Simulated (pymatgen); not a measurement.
# Diffraction lines of EuAl₂Ge₂

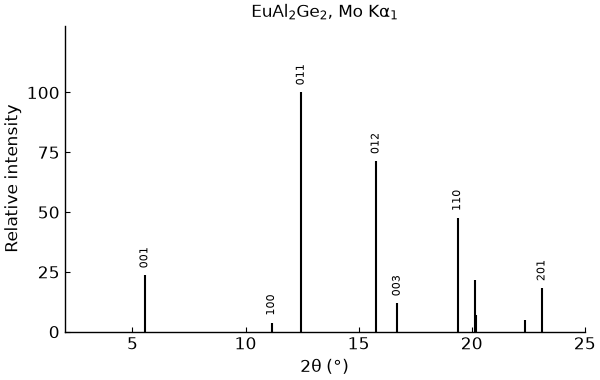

EuAl₂Ge₂ in the trigonal space group P3̄m1, with a = 4.214 Å and c = 7.320 Å. This is a computed pattern, not a measured one: kinematic X-ray intensities for Mo Kα₁ radiation (0.7093 Å) from 2° to 25°, with B factors of 0.7 to 1.3 Å² and neutral spherical atoms. Lines under 1 % of the strongest are left out.

The highest line, (011), stands at 2θ = 12.47° (d = 3.266 Å). The next strongest, (012) at 15.78°, reaches 71 % of it. The lines (001), (003) and (004) are orders of reflection by the same planes, stacked along the long c axis. Towards low angles the pattern ends with (001) at 5.55°, from planes 7.320 Å apart.

The nine strongest lines:

| 2θ (°) | d (Å) | hkl | planes | relative intensity |
| --- | --- | --- | --- | --- |
| 5.55 | 7.320 | 001 | 2 | 24 |
| 12.47 | 3.266 | 011 | 12 | 100 |
| 15.78 | 2.584 | 012 | 12 | 71 |
| 16.71 | 2.440 | 003 | 2 | 12 |
| 19.38 | 2.107 | 110 | 6 | 48 |
| 20.14 | 2.028 | 103 | 12 | 22 |
| 20.18 | 2.025 | 111 | 12 | 7 |
| 22.35 | 1.830 | 004 | 2 | 5 |
| 23.11 | 1.770 | 201 | 12 | 18 |

Measured cost: 5.3 s on 1 thread of Arm Neoverse N1, shared host (pymatgen, X-ray powder pattern, EuAl2Ge2).
